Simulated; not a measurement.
# O vacancy in SiO₂: how the atoms around it move

An O vacancy in SiO₂, a crystal with space group P3₁21: charge state +2, in a supercell of 71 atoms whose total spin moment was set to 2 μB. The atoms were relaxed with r²SCAN.

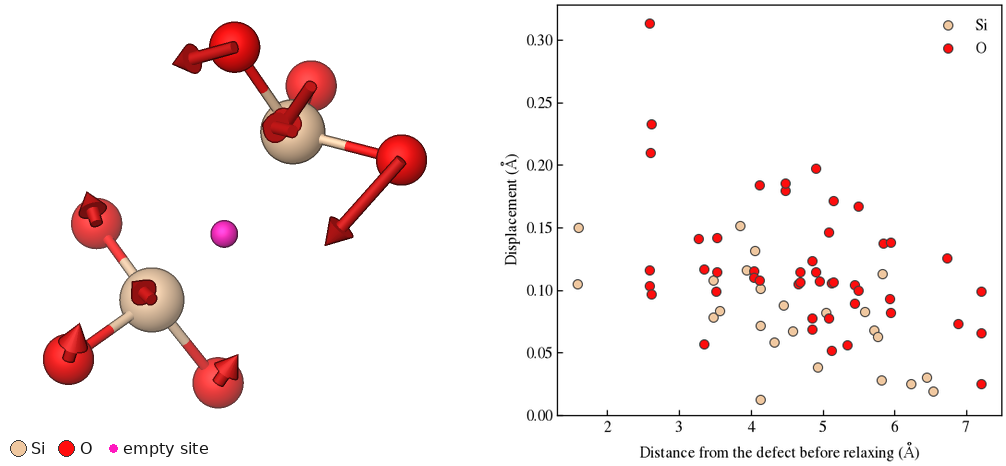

Left: the surroundings of the defect before relaxing, with arrows 5 times as long as the displacements. Right: how far each atom moves.

The nearest neighbours of the empty site are two Si. Some of them move toward it and others away: Si from 1.59 Å to 1.56–1.64 Å. Most of their motion is sideways. The largest displacement is 0.31 Å; beyond 4.8 Å, half the shortest distance between a defect and its periodic image, no atom moves by more than 0.20 Å.

The run (relaxation of atoms, r2SCAN, spin-polarised, Si24O47, 71 atoms, charge +2, k-mesh 1×1×1, cutoff 500 eV) took 6.2 min on 4 threads of Arm Neoverse V2, shared host.
